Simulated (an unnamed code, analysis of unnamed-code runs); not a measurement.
**Si (Fd-3m): V_Si-Sb_Si, q = −1**

Aim: the structure, spin and electronic states of V_Si-Sb_Si in Si (Fd-3m) with charge −1. The model is a cell of 216 host atoms with 1 site emptied and 1 Sb put on a site of the host.

Program: the unnamed code. Level of theory: plane-wave PAW DFT, PBE; relaxation and single points of a defect supercell at fixed charge in a uniform background. Results are calculated unless marked as measured.

**1. The starting structure**

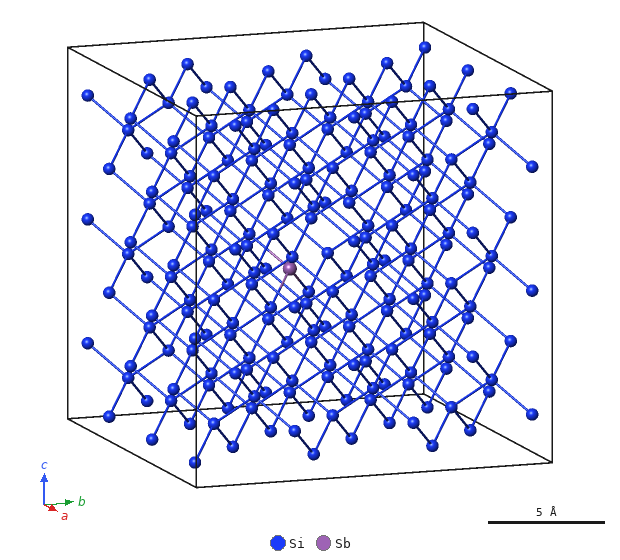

The starting structure, seen slightly off an axis (silicon blue, antimony purple).

The cell holds 215 atoms: 214 Si and 1 Sb. Its edges and angles: a = 16.409 Å, b = 16.409 Å, c = 16.409 Å, α = 90.0°, β = 90.0°, γ = 90.0°. It derives from Si (space group Fd-3m). Nearest the centre at fractional (0.375, 0.375, 0.375): Sb105 at 1.18 Å, Si16 at 2.98 Å, Si108 at 2.98 Å, Si31 at 2.98 Å, Si107 at 2.98 Å, Si78 at 2.98 Å, Si106 at 2.98 Å, Si35 at 4.04 Å. The cell carries charge −1.

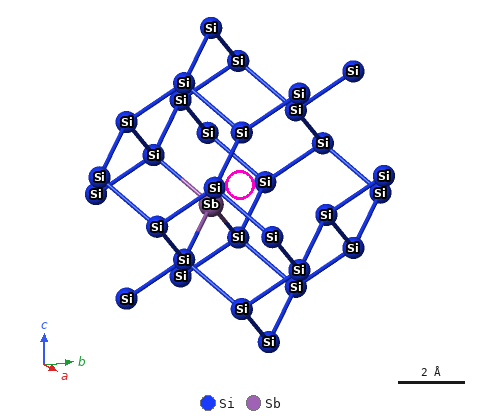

The atoms within 5 Å of the centre. A ring marks the centre wherever it is empty.

Screening for the image-charge correction: ε∞ = 12.98, ε0 = 12.98, computed on the host (DFPT, PBE).

The cell's shortest repeat is 16.4 Å.

The total moment is held at 2 μB.

**2. Geometry, PBE**

Random displacements of about 0.05 Å break the site symmetry at the start, so that the relaxation can reach a distorted minimum if there is one. Forces are taken at the zone centre alone. The cell holds 1 electron more than the neutral one, with a uniform background that keeps it neutral on the whole. The moment is locked at 2 μB to get this spin state; other moments, where tried, are runs of their own.

qm1_M2.relax_smeared/input.yaml reads:

```yaml
crystal:
  lattice:
    - [5.46982038, 0.0, 0.0]
    - [0.0, 5.46982038, 0.0]
    - [0.0, 0.0, 5.46982038]
  atoms:
    - { symbol: Si, position: [0.0, 0.0, 0.0] }
    - { symbol: Si, position: [0.0, 0.5, 0.5] }
    - { symbol: Si, position: [0.5, 0.0, 0.5] }
    - { symbol: Si, position: [0.5, 0.5, 0.0] }
    - { symbol: Si, position: [0.25, 0.25, 0.25] }
    - { symbol: Si, position: [0.25, 0.75, 0.75] }
    - { symbol: Si, position: [0.75, 0.25, 0.75] }
    - { symbol: Si, position: [0.75, 0.75, 0.25] }
  supercell: [3, 3, 3]
  defects: [{ vacancy: 108 }, { substitution: { at: 104, symbol: Sb } }]
total_charge: -1
basis:
  ecutwfc: 420
  xc_grid: 2
hamiltonian:
  xc: pbe
kpoints:
  mp_grid: { grid: [1, 1, 1] }
magnetization:
  spin_polarized: true
  initial_magnetization: 2
  spin_locking: { lock_magnetization: hard }
scf:
  occupations: { method: fermi_dirac, width: 0.01 }
  max_iter: 60
output:
  forces: true
  charged_corrections:
    epsilon: 12.98
    static_epsilon: 12.98
    defect_position: [0.375, 0.375, 0.375]
relax:
  f_tol: 0.01
  max_steps: 80
  random_displacement: { amplitude: 0.05, seed: 102 }
checkpoint:
  write: "../qm1_M2.relax_smeared.run"
  compress: false
  write_wavefunctions: true
  write_every: 100000
```

Launch:

```console
dft run input.yaml --threads 12 --pin off --max-ram 56524MiB --backend cuda --events-out ev --progress --plain --runs-dir out
```

Numbers of over 12 decimals in the logs are rounded to 6 here.

Log:

```text
Engine: dft, aarch64-unknown-linux-gnu
[...]
Pseudopotential: Si, paw, valence charge 4, recommended cutoff 420 eV (normal), Si.paw
Pseudopotential: Sb, paw, valence charge 15, recommended cutoff 420 eV (normal), Sb.paw
Functional definition: PBE
[...]
Crystal: 215 atoms, lattice volume = 4418.582 Å³
Basis set: ecut = 420 eV, 86407 PW (Γ), exchange–correlation on 240×240×240 points (8 copies of the dense FFT grid, shifted against one another)
Bands: 652, of which v1, the nominal top of the filled ones, is band 436 counted from 1 (435 counted from 0)
[...]
k-points: 1
[...]
Functional: x = pbe(κ = 0.804, μ = 0.219515), c = pbe(β = 0.066725)
[...]
SCF iter   1: F=—  HF=-142534.392947 eV  |F-HF|=—  |Δ(HF+E_count)|=         —  Δρ=1.30e-3 (↑1.30e-3 ↓1.30e-3)  dr2=3.69e-1  dr2_m=4.42e-4  M=2.000 μB ∫|m|=2.286 μB  β_m=0.30  ethr=4.20e-5  ⟨swp⟩=3.0   [...]
preconditioner: auto → Resta (q_TF=auto, 2.082 Å⁻¹)  ε∞=5.4  [insulator: Δε(μ)=0.259 eV  Ē_g=7.796 eV  σ=0.010 eV  W_gap=1.00  n_scr=690 (ndim 8)  ℏωp=16.4 eV  f_vac=0.000  D(μ)=0.00/eV (n_scr^D=0)  ε [...]
spin=Collinear: Resta preconditioning applied to the charge; magnetization (m = ρ↑ − ρ↓) channel mixes plain (no charge-response kernel on spin).
SCF iter   2: F=—  HF=-142534.345681 eV  |F-HF|=—  |Δ(HF+E_count)|=   4.73e-2  Δρ=9.36e-4 (↑9.34e-4 ↓9.36e-4)  dr2=1.70e-1  dr2_m=2.50e-4  M=2.000 μB ∫|m|=2.285 μB  β_m=0.64  ethr=4.20e-5  ⟨swp⟩=1.0   [...]
[...]
SCF 2 converged in 6 iterations: F = -142534.323690 eV  dr2 = 1.02e-5
[...]
SCF 6 converged in 6 iterations: F = -142535.213183 eV  dr2 = 2.62e-8
relax step   6: F+E_penalty+E_count = -142535.21318280 eV  Δ(F+E_penalty+E_count) = -1.104e-3 eV  max|allowed force component| = 6.709e-3 eV/Å  Δτ_max = 0.0054 Å  (6 SCF iters, accepted)
[...]
SCF converged after 6 iterations
[...]
```

Wall time 18 s (1 × NVIDIA GB200 with 12 threads of Arm Neoverse V2, shared host); peak memory 4.1 GiB.

The steps of the relaxation:

```
step  energy less that of the first step (eV)  largest force component (eV/Å)
   1                                   0.0000                          2.4032
   3                                  -4.1776                          0.2960
   5                                  -4.3295                          0.0277
   6                                  -4.3306                          0.0067
```

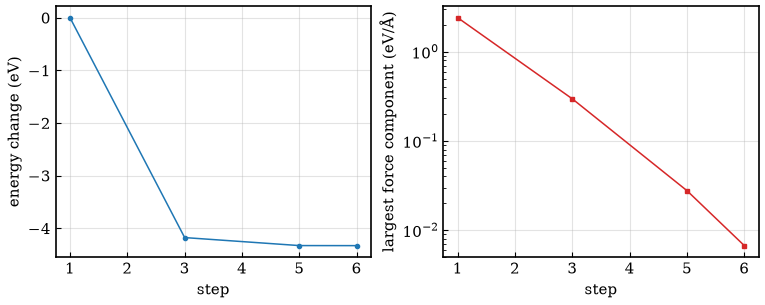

Energy and largest force along the relaxation.

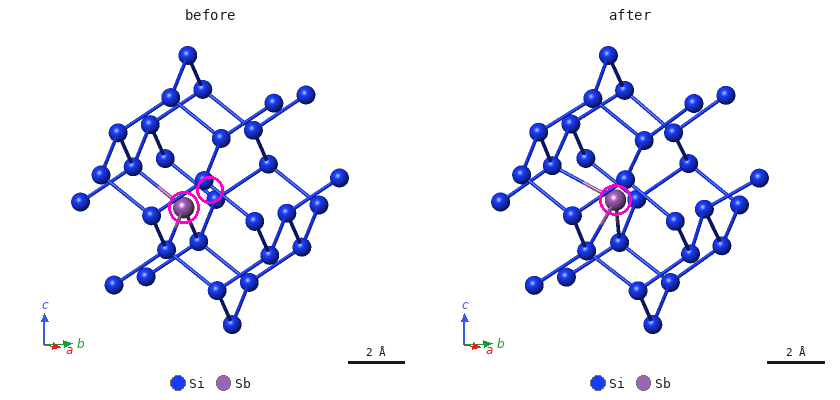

Before and after: the atoms that start within 5 Å of the centre. Sb105, which moves most, is ringed if it is among them. A ring with no atom in it marks the empty centre.

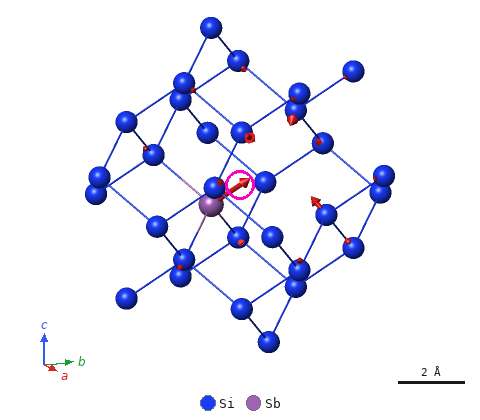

Displacements in the relaxation from the typed sites near the centre, exaggerated; the longest in the cell stands for 0.50 Å. A ring marks the centre wherever it is empty.

The atoms that moved most (Å, from the sites as typed, ahead of the random displacement):

```
 atom      dx      dy      dz  length
Sb105   0.289   0.293   0.289   0.503
Si107  -0.095   0.143  -0.095   0.196
Si106   0.135  -0.092  -0.089   0.186
Si108  -0.089  -0.092   0.134   0.185
 Si88  -0.048   0.055   0.022   0.076
 Si86   0.022   0.055  -0.048   0.076
 Si40   0.053  -0.048   0.020   0.074
Si102   0.020  -0.047   0.053   0.074
```

The largest force component ends at 0.0067 eV/Å, within the tolerance of 0.01 eV/Å. The energy fell by 4.33 eV, counted from the randomly displaced start.

Neighbours of the ideal centre at the end:

```
 atom  distance (Å)
Sb105         0.681
Si107         2.820
Si108         2.827
Si106         2.827
 Si78         3.036
 Si16         3.036
 Si31         3.038
Si102         3.981
 Si88         3.981
 Si40         3.981
 Si86         3.982
Si103         3.984
 Si39         3.985
```

**3. Single point on the relaxed structure**

This run also reports how far each state near the gap is spread, and the spin density at the nuclei.

qm1_M2.point/input.yaml reads:

```yaml
crystal:
  checkpoint: "../qm1_M2.relax_smeared.run"
  host: checkpoint
total_charge: -1
basis:
  ecutwfc: 420
  xc_grid: 2
hamiltonian:
  xc: pbe
kpoints:
  mp_grid: { grid: [1, 1, 1] }
magnetization:
  spin_polarized: true
  initial_magnetization: 2
  spin_locking: { lock_magnetization: hard }
scf:
  occupations: { method: fermi_dirac, width: 0.01 }
  max_iter: 60
output:
  forces: true
  eigenvalues: true
  charged_corrections:
    epsilon: 12.98
    static_epsilon: 12.98
    defect_position: [0.375, 0.375, 0.375]
  eigenstates: { localisation: true }
  populations: true
  efg: {}
  band_densities: [{ bands: [v1, v1] }, { bands: [c1, c1] }]
  write_density: true
  write_potential: true
  volumetric_format: npy
checkpoint:
  read: "../qm1_M2.relax_smeared.run"
  write: "../qm1_M2.point.run"
  compress: false
  write_wavefunctions: false
  write_every: 100000
```

Log:

```text
crystal.checkpoint: the structure is that of <dir>, a `relax` run, at its step 6: its result, under pbe at a charge of -1 e; 215 atoms read, 0 with a starting moment; crystal.structure_sha256 for this [...]
Sb: output.efg is read without spin–orbit coupling, which moves field gradients at and beside such atoms by some per cent and up to a factor of two; PAW files take it under magnetization.noncollinear  [...]
[...]
Crystal: 215 atoms, lattice volume = 4418.582 Å³
Basis set: ecut = 420 eV, 86407 PW (Γ), exchange–correlation on 240×240×240 points (8 copies of the dense FFT grid, shifted against one another)
Bands: 652, of which v1, the nominal top of the filled ones, is band 436 counted from 1 (435 counted from 0)
[...]
SCF iter   2: F=-142535.213183 eV  HF=-142535.213183 eV  |F-HF|=7.28e-10  |Δ(HF+E_count)|=  6.69e-10  Δρ=1.61e-7 (↑1.37e-7 ↓1.61e-7)  dr2=7.78e-9  dr2_m=1.93e-10  M=2.000 μB ∫|m|=2.225 μB  ethr=3.02e- [...]
SCF 1 converged in 2 iterations: F = -142535.213183 eV  dr2 = 7.78e-9
[...]
SCF converged after 2 iterations
[...]
Magnetization: 2.0000 μB (437.0000 up, 435.0000 down)
Absolute magnetization: 2.2296 μB (∫|ρ↑−ρ↓|, with the PAW one-centre terms)
[...]
spilling = 0.009162 (of n_electrons = 872.000000)
--- Band densities, each state counted as filled ---
[...]
```

Wall time 19 s (1 × NVIDIA GB200 with 12 threads); peak memory 3.8 GiB; 2.5 min of CPU time.

From eigenstates.tsv, first k-point; energies on the run's zero. The participation number counts the atoms that a state is spread over, of 215; bands count from 0.

```
spin  band  energy (eV)  occupation  participation  largest share on  share
down   429        5.494        1.00          137.5              Si31   0.02
down   430        5.494        1.00          138.9              Si86   0.02
down   431        5.894        1.00          154.7             Sb105   0.03
down   432        5.919        1.00          183.1             Si107   0.02
down   433        5.919        1.00          182.3             Si108   0.02
down   434        6.300        1.00           31.8             Sb105   0.11
down   435        6.668        0.00           18.9             Si106   0.15
down   436        6.668        0.00           19.4             Si107   0.19
down   437        6.742        0.00          170.2               Si1   0.01
down   438        6.742        0.00          172.5               Si1   0.01
down   439        6.744        0.00          179.0               Si1   0.01
  up   431        5.851        1.00          108.7             Sb105   0.05
  up   432        5.875        1.00          134.5             Si108   0.04
  up   433        5.876        1.00          136.8             Si107   0.05
  up   434        6.202        1.00           41.8             Sb105   0.10
  up   435        6.380        1.00           19.2             Si108   0.15
  up   436        6.385        1.00           19.2             Si107   0.19
  up   437        6.739        0.00          174.0               Si1   0.01
  up   438        6.739        0.00          175.5               Si1   0.01
  up   439        6.741        0.00          179.7               Si1   0.01
  up   440        6.744        0.00          166.7             Si214   0.01
  up   441        6.744        0.00          166.8             Si199   0.01
```

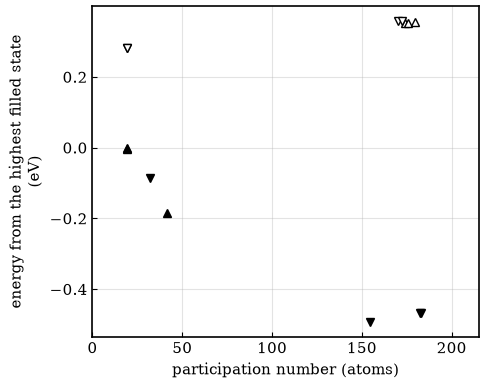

States next to the filling edge at the first k-point: energy against spread. Filled marks are occupied, open marks empty; triangles up and down are the spins.

Under PBE at the zone centre alone, the highest filled state is spin up, spread over 19 of 215 atoms, and the lowest empty one, 0.28 eV above it, is spin down, spread over 19 of 215 atoms.

The largest moments in the atoms' spheres: Si108 0.14, Si106 0.13, Si107 0.13, Si86 0.02, Si88 0.02, Si40 0.02 μB.

Isotropic hyperfine couplings from the contact spin densities (Fermi contact term with core polarisation, no dipolar part), the largest:

```
 atom  isotope  distance from the centre (Å)  contact spin density (e/Å³)  A (MHz)
Si107     29Si                          2.82                         2.51   -165.4
Si108     29Si                          2.83                         2.50   -164.6
Si106     29Si                          2.83                         2.50   -164.6
Sb105    121Sb                          0.68                       -0.601    -47.9
Si122     29Si                          6.19                        0.134     -8.8
 Si59     29Si                          6.19                        0.134     -8.8
Si169     29Si                          6.20                        0.133     -8.7
 Si44     29Si                          6.20                        0.132     -8.7
Si153     29Si                          6.20                        0.130     -8.5
 Si92     29Si                          6.20                        0.130     -8.5
```

From the caveats of place-levels on the PBE run of this state at the zone centre alone, each cut to its opening words:

- charge −1 (2 μB): its only k-point is the zone centre, where a defect's energies can be off by tenths of an eV or more

**4. Results**

| Quantity | Value |
| --- | --- |
| charge | −1 |
| total moment | 2.00 μB, locked in the input |
| energy gained in the first finished relaxation of this state as set up | 4.33 eV, from the randomly displaced start |
| largest displacement from the ideal sites | 0.50 Å |
| atoms nearest to the centre | Sb 0.68, Si 2.82, Si 2.83, Si 2.83, Si 3.04, Si 3.04, Si 3.04 Å |
| correction by place-levels, image charge and alignment (PBE) | 0.10 eV |
| highest filled state at the first k-point | spin up, spread over 19 of 215 atoms |
| lowest empty state at the first k-point | 0.28 eV above it, spin down, spread over 19 of 215 atoms |
| largest contact hyperfine coupling | -165 MHz (29Si, Si107) |

**Reading.** At charge −1 the cell relaxes by 4.33 eV from its start (a figure that depends in part on that start) in its first finished relaxation; after the last one (PBE) atoms stand up to 0.50 Å from the ideal sites; at the first k-point the highest filled state is spread over 19 of 215 atoms and the lowest empty one lies 0.28 eV above it. place-levels (PBE) holds charge −1 at 2 μB (lowest) and 0 μB (0.02 eV over the lowest), and puts (0/−1) at 0.56 eV above the valence top, with a gap of 0.60 eV. The energy fell by 4.331 eV from the randomly displaced start; against the sites as typed, Sb105 ends farthest off, by 0.50 Å. Against a neutral run at the same places, place-levels reads the difference in charge as narrow (2.78 Å where it is widest against the cell, wide from 2.84 Å); the carrier so read can be that of either run. Limits: PBE makes the gap too small and tends to spread out bound carriers; spin–orbit coupling, which can matter with heavy atoms, is left out.

[Logs are printed without paths, hosts, clocks, repeated set-up lines and the standing remarks that a program may print on its own settings, such as how far it seeks lower states.]

[Hosts, paths, dates, database ids (printed as entryN), source tags and the programs' standing remarks are cut or masked in the printed files.]

[A defect's name tells the site on which it was built; relaxed atoms can leave that site.]

[For some hosts the program warned that the k-mesh of the response run may be too coarse for force constants and the static dielectric constant; such warnings are not shown here.]
